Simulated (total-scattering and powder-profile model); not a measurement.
# A simulated diffractometer scan of GeS

GeS (space group Pnma, No. 62), with a = 10.481 Å, b = 3.646 Å and c = 4.299 Å. The scan is simulated, not measured: kinematic lines for Cu Kα₁ and Kα₂ radiation, an instrument's peak width, crystallites of 100 nm and a microstrain of 0.05 %, a background and counting noise; each point is the mean of six steps.

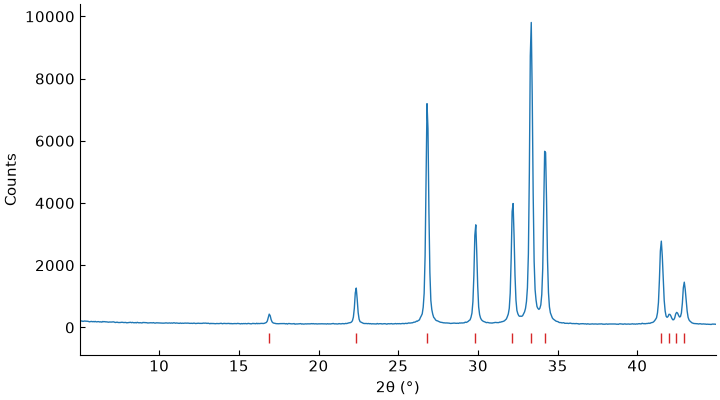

The ticks mark the lines that reach 0.4 % of the strongest; all nine that reach 3 % of the strongest form maxima of their own. The highest peak, at 33.33°, is (111) with d = 2.688 Å. Kα₂ sets a second peak of half the height beside each line, 0.11° higher for (102) at 42.9°, where a line is 0.19° wide, so that the two merge.
